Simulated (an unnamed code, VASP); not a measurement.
**ZnC2O4 in two plane-wave programs**

Wanted: the spread between two codes on one cell, functional and k mesh. The cell is taken from a series of runs on this material, whose earlier steps may have relaxed or scaled it; both programs get it as it stands.

Method: plane waves, with VASP 6.6.1 beside it; single point at PBEsol, in the unnamed code.

### Step 1. The starting structure

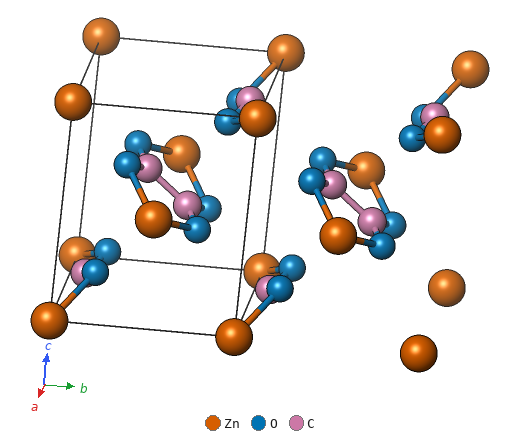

The starting structure, seen slightly off an axis (zinc orange, oxygen blue, carbon pink). 1×2×1 cells are drawn. Bonds to atoms that aren't drawn are left out. Some periodic images of atoms are drawn too.

### Step 2. VASP: single point, PBEsol

A single point gives forces, pressure and levels at one fixed geometry, so differences don't come from the geometry; what else differs is listed under the comparison.

Lines of VASP's logs that name or quote its potential files are left out.

INCAR reads:

```
SYSTEM = ZnC2O4
PREC = Accurate
ENCUT = 520
EDIFF = 1E-06
NELM = 100
ISMEAR = -1
SIGMA = 0.02
LREAL = .FALSE.
ALGO = Normal
GGA = PS
NBANDS = 58
LORBIT = 11
LWAVE = .FALSE.
LCHARG = .FALSE.
KPAR = 4
ISIF = 2
```

POSCAR reads:

```
ZnC2O4
1.0
    5.3843790000      0.0000000000      0.0000000000
    0.0000000000      5.3117310000      0.0000000000
   -3.1223050000      0.0000000000      5.4989500000
Zn O C
2 8 4
Direct
    0.0000000000      0.5000000000      0.5000000000
    0.0000000000      0.0000000000      0.0000000000
    0.7987840000      0.1954160000      0.1758250000
    0.3610440000      0.1991440000      0.1392500000
    0.7987840000      0.3045840000      0.6758250000
    0.2012160000      0.6954160000      0.3241750000
    0.6389560000      0.6991440000      0.3607500000
    0.2012160000      0.8045840000      0.8241750000
    0.6389560000      0.8008560000      0.8607500000
    0.3610440000      0.3008560000      0.6392500000
    0.4543620000      0.8876210000      0.9099820000
    0.5456380000      0.3876210000      0.5900180000
    0.4543620000      0.6123790000      0.4099820000
    0.5456380000      0.1123790000      0.0900180000
```

KPOINTS reads:

```
Automatic mesh
0
Gamma
4 3 3
0 0 0
```

The projector-augmented-wave data sets are Zn, O and C (PBE family, release 64).

On the command line:

```sh
mpirun -np 4 vasp_std
```

Numbers of over 12 decimals in the logs are rounded to 6 here.

What it wrote:

```text
[banner, memory and clock lines left out]
running    4 mpi-ranks, on    1 nodes
 distrk:  each k-point on    1 cores,    4 groups
 distr:  one band on    1 cores,    1 groups

 POSCAR found type information on POSCAR ZnO C
 POSCAR found :  3 types and      14 ions
|                                                                             |
|               ----> ADVICE to this user running VASP <----                  |
|                                                                             |
|     You enforced a specific xc type in the INCAR file but a different       |
|     [... a line on the potential file left out ...]
|     I HOPE YOU KNOW WHAT YOU ARE DOING!                                     |
|                                                                             |

 LDA part: xc-table for (Slater+PW92), standard interpolation
 POSCAR, INCAR and KPOINTS ok, starting setup
 FFT: planning ... GRIDC
 FFT: planning ... GRID_SOFT
 FFT: planning ... GRID
 WAVECAR not read
 entering main loop
       N       E                     dE             d eps       ncg     rms          rms(c)
DAV:   1     0.101224196176E+04    0.10122E+04   -0.42745E+04  1624   0.171E+03
DAV:   2     0.441042186825E+02   -0.96814E+03   -0.91053E+03  1760   0.461E+02
DAV:   3    -0.101202427384E+03   -0.14531E+03   -0.14233E+03  1774   0.187E+02
DAV:   4    -0.107762950156E+03   -0.65605E+01   -0.64967E+01  1944   0.433E+01
DAV:   5    -0.107890677138E+03   -0.12773E+00   -0.12754E+00  2056   0.592E+00    0.197E+01
DAV:   6    -0.100895187310E+03    0.69955E+01   -0.18286E+01  2536   0.504E+01    0.102E+01
DAV:   7    -0.100897436157E+03   -0.22488E-02   -0.62124E+00  1904   0.111E+01    0.627E+00
DAV:   8    -0.100868405948E+03    0.29030E-01   -0.11136E+00  2360   0.102E+01    0.175E+00
DAV:   9    -0.100831639771E+03    0.36766E-01   -0.27876E-01  2432   0.951E+00    0.714E-01
DAV:  10    -0.100833838031E+03   -0.21983E-02   -0.42113E-02  2352   0.163E+00    0.297E-01
DAV:  11    -0.100832874623E+03    0.96341E-03   -0.81619E-03  2464   0.103E+00    0.679E-02
DAV:  12    -0.100833168352E+03   -0.29373E-03   -0.21821E-03  1864   0.255E-01    0.285E-02
DAV:  13    -0.100833203138E+03   -0.34786E-04   -0.92904E-05  2080   0.133E-01    0.184E-02
DAV:  14    -0.100833205063E+03   -0.19258E-05   -0.37807E-05  2312   0.890E-02    0.600E-03
DAV:  15    -0.100833208376E+03   -0.33124E-05   -0.10368E-05  1976   0.242E-02    0.227E-03
DAV:  16    -0.100833208407E+03   -0.31752E-07   -0.86136E-07  1216   0.814E-03
   1 F= -.10083321E+03 E0= -.10083321E+03  d E =-.436536E-11
```

OUTCAR, selected parts (step 2):

```text
ion  position               nearest neighbor table
   1  0.000  0.500  0.500-   7 2.00  10 2.00   5 2.16   6 2.16   8 2.41   3 2.41
   2  0.000  0.000  0.000-   4 2.00   9 2.00   8 2.16   3 2.16   5 2.41   6 2.41
   3  0.799  0.195  0.176-  14 1.27   2 2.16   1 2.41
   4  0.361  0.199  0.139-  14 1.27   2 2.00
   5  0.799  0.305  0.676-  12 1.27   1 2.16   2 2.41
   6  0.201  0.695  0.324-  13 1.27   1 2.16   2 2.41
   7  0.639  0.699  0.361-  13 1.27   1 2.00
   8  0.201  0.805  0.824-  11 1.27   2 2.16   1 2.41
   9  0.639  0.801  0.861-  11 1.27   2 2.00
  10  0.361  0.301  0.639-  12 1.27   1 2.00
  11  0.454  0.888  0.910-   9 1.27   8 1.27  14 1.55
  12  0.546  0.388  0.590-  10 1.27   5 1.27  13 1.55
  13  0.454  0.612  0.410-   7 1.27   6 1.27  12 1.55
  14  0.546  0.112  0.090-   4 1.27   3 1.27  11 1.55

  LATTYP: Found a simple monoclinic cell.
 ALAT       =     5.3843790000
 B/A-ratio  =     0.9865076363
 C/A-ratio  =     1.1043136474
 COS(beta)  =    -0.3804334949

 Subroutine GETGRP returns: Found  4 space group operations
 (whereof  2 operations were pure point group operations)

The static configuration has the point symmetry S_2 .
 The point group associated with its full space group is C_2h.

 Found     14 irreducible k-points:

   k-points           NKPTS =     14   k-points in BZ     NKDIM =     14   number of bands    NBANDS=     58

   dimension x,y,z NGX =    40 NGY =   40 NGZ =   48
   dimension x,y,z NGXF=    80 NGYF=   80 NGZF=   96

   ENCUT  =  520.0 eV  38.22 Ry    6.18 a.u.  10.01  9.88 11.76*2*pi/ulx,y,z

   NELECT =      88.0000    total number of electrons

 k-points in reciprocal lattice and weights: Automatic mesh
   0.00000000  0.00000000  0.00000000       0.028
   0.25000000  0.00000000  0.00000000       0.056
   0.50000000  0.00000000  0.00000000       0.028
   0.00000000  0.33333333  0.00000000       0.056
   0.25000000  0.33333333  0.00000000       0.111
   0.50000000  0.33333333  0.00000000       0.056
   0.00000000  0.00000000  0.33333333       0.056
   0.25000000  0.00000000  0.33333333       0.056
   0.50000000  0.00000000  0.33333333       0.056
[...]
0.50000000  0.33333333  0.33333333       0.111
  -0.25000000  0.33333333  0.33333333       0.111

 average (electrostatic) potential at core
       1 -36.3697       2 -36.3697       3 -74.5231       4 -74.5143       5 -74.5231
       6 -74.5231       7 -74.5143       8 -74.5231       9 -74.5143      10 -74.5143
      11 -55.8884      12 -55.8884      13 -55.8884      14 -55.8884

 E-fermi :   0.7969

 k-point     1 :       0.0000    0.0000    0.0000
  band No.  band energies     occupation
    ...
     40      -1.2532      2.00000
     41      -0.9941      2.00000
     42      -0.4279      2.00000
     43       0.1319      2.00000
     44       0.3081      2.00000
     45       3.5190      0.00000
     46       3.8167      0.00000
     47       4.5705      0.00000
     48       6.8214      0.00000
     49       6.8662      0.00000
    ...

 k-point     2 :       0.2500    0.0000    0.0000
  band No.  band energies     occupation
    ...
     40      -1.2349      2.00000
     41      -0.6764      2.00000
     42      -0.6405      2.00000
     43      -0.2641      2.00000
     44      -0.1211      2.00000
     45       3.5540      0.00000
     46       3.9944      0.00000
     47       5.2135      0.00000
     48       6.7154      0.00000
     49       7.0421      0.00000
    ...

 k-point     3 :       0.5000    0.0000    0.0000
  band No.  band energies     occupation
    ...
     40      -1.1730      2.00000
     41      -1.0854      2.00000
     42      -1.0588      2.00000
     43      -0.8847      2.00000
     44      -0.2665      2.00000
     45       3.5866      0.00000
     46       4.1638      0.00000
     47       6.0628      0.00000
     48       6.6086      0.00000
     49       7.3933      0.00000
    ...

  Total       -5.0014461     -3.2002377     -3.1179368      0.0000000      0.0000000     -0.1404403
  in kB      -50.9512338    -32.6017835    -31.7633593      0.0000000      0.0000000     -1.4307075
  external PRESSURE =     -38.4387922 kB  Pullay stress =       0.0000000 kB

  energy-cutoff  :      520.00
  volume of cell :      157.27
      direct lattice vectors                 reciprocal lattice vectors
     5.384379000  0.000000000  0.000000000     0.185722439  0.000000000  0.105453241
     0.000000000  5.311731000  0.000000000     0.000000000  0.188262546  0.000000000
    -3.122305000  0.000000000  5.498950000     0.000000000  0.000000000  0.181852899

 POSITION                                       TOTAL-FORCE (eV/Angst)
 -----------------------------------------------------------------------------------
     -1.56115      2.65587      2.74947         0.000000     -0.000000      0.000000
      0.00000      0.00000      0.00000        -0.000000     -0.000000      0.000000
      3.75198      1.03800      0.96685        -0.046053     -0.092259     -0.068663
      1.50922      1.05780      0.76573        -0.022358     -0.159360     -0.068483
      2.19082      1.61787      3.71633        -0.046053      0.092259     -0.068663
      0.07125      3.69386      1.78262         0.046053     -0.092259      0.068663
      2.31401      3.71366      1.98375         0.022358     -0.159360      0.068483
     -1.48990      4.27373      4.53210         0.046053      0.092259      0.068663
      0.75286      4.25393      4.73322         0.022358      0.159360      0.068483
     -0.05194      1.59807      3.51520        -0.022358      0.159360     -0.068483
     -0.39478      4.71480      5.00395         0.011192     -0.009713     -0.025148
      1.09571      2.05894      3.24448        -0.011192     -0.009713      0.025148
      1.16637      3.25279      2.25447         0.011192      0.009713     -0.025148
      2.65686      0.59693      0.49500        -0.011192      0.009713      0.025148
 -----------------------------------------------------------------------------------
    total drift:                               -0.000000     -0.000000      0.000000

  FREE ENERGIE OF THE ION-ELECTRON SYSTEM (eV)
  ---------------------------------------------------
  free  energy   TOTEN  =      -100.8332084075 eV

  energy  without entropy=     -100.8332084075  energy(sigma->0) =     -100.83320841

 total charge
# of ion       s       p       d       tot
------------------------------------------
    1        0.391   0.356   9.890  10.638
    2        0.391   0.356   9.890  10.638
    3        1.567   3.541   0.000   5.108
    4        1.569   3.560   0.000   5.129
    5        1.567   3.541   0.000   5.108
    6        1.567   3.541   0.000   5.108
    7        1.569   3.560   0.000   5.129
    8        1.567   3.541   0.000   5.108
    9        1.569   3.560   0.000   5.129
   10        1.569   3.560   0.000   5.129
   11        0.863   1.693   0.000   2.557
   12        0.863   1.693   0.000   2.557
   13        0.863   1.693   0.000   2.557
   14        0.863   1.693   0.000   2.557
--------------------------------------------------
tot         16.779  35.890  19.780  72.449

[... 3 further parts left out ...]
```

The run ends at a pressure of -3.84 GPa, with forces up to 0.17 eV/Å.

[end of part 1 of 2]

[Lines on the potential files, build, host, timing and source positions are cut from VASP's logs without a mark.]

[Logs are printed without paths, hosts, clocks, repeated set-up lines and the standing remarks that a program may print on its own settings, such as how far it seeks lower states.]

[Hosts, paths, dates, database ids (printed as entryN), source tags and the programs' standing remarks are cut or masked in the printed files.]
